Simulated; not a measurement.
# The crystal structure of LuAs

LuAs in the cubic space group Fm3̄m, with a = 5.538 Å. Cell and atoms were relaxed with PBEsol with D3(BJ) dispersion.

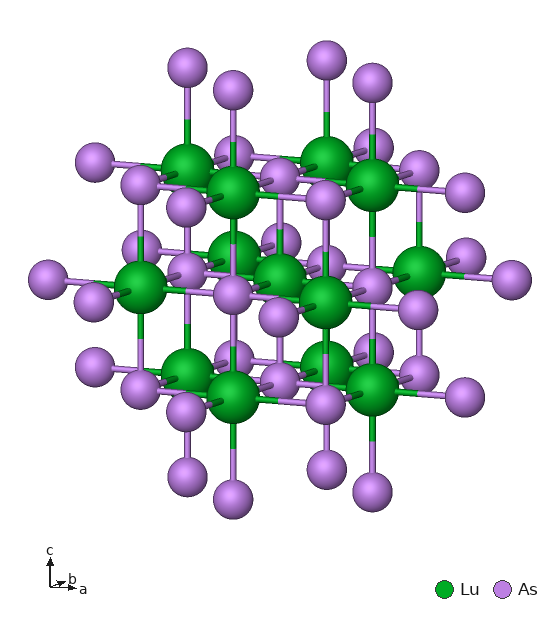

Atoms beyond the cell are drawn where they complete the neighbours of those inside.

Around each Lu lie six As, at the corners of a regular octahedron, 2.77 Å away. The LuAs₆ octahedra share edges and corners with one another. Each As is bound to six Lu. The bonds link all atoms into one three-dimensional net.

The conventional cell holds 4 formula units in 169.9 Å³, which makes a density of 9.77 g/cm³.

Measured cost: 17 s on 4 threads of AMD EPYC 7R43 (Zen 3), shared host (cell relaxation, PBEsol+D3(BJ), LuAs, 2 atoms, k-mesh 12×12×12, cutoff 420 eV).
